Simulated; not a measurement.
# The two refractive indices of PbO

Litharge (PbO) in the tetragonal space group P4/nmm; a = 3.978 Å and c = 5.026 Å. The program computed the response with PBE, for independent particles, on a mesh of 8 × 8 × 8 k-points with the bands interpolated in between.

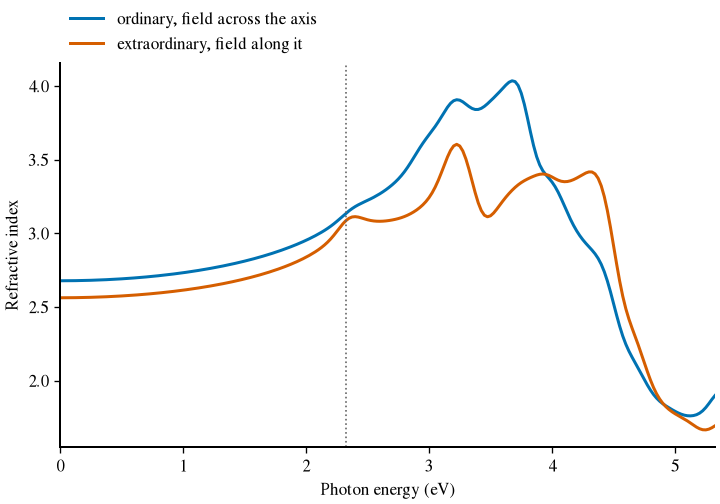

| photon energy (eV) | ordinary | extraordinary | difference |
| --- | --- | --- | --- |
| 0 | 2.677 | 2.562 | −0.115 |
| 1 | 2.732 | 2.613 | −0.119 |
| 2 | 2.952 | 2.837 | −0.115 |

In this calculation the crystal is optically negative below the gap: light polarised along the optic axis sees the lower index, and the difference far below the gap is −0.115. At 2.2 eV, just below the smallest vertical gap of 2.33 eV, it is −0.087. The dotted line marks that gap. The run leaves out local fields, which act differently on the two directions, so the difference may come out otherwise with them.

Excitons, which would raise the index near the gap, are left out. The smallest gap of all, 1.26 eV, is indirect; the weak absorption that sets in there needs phonons and is missing here. Two errors of the gap work against each other: PBE as a rule makes it too small, and leaving out spin–orbit coupling, which is sizeable for Pb, as a rule makes it too large.

The run (SCF, optical response and bands, PBE, PbO, 4 atoms, k-mesh 6×6×5, cutoff 420 eV, dense mesh 8×8×8) took 22 s on 4 threads of Arm Neoverse V1, shared host.
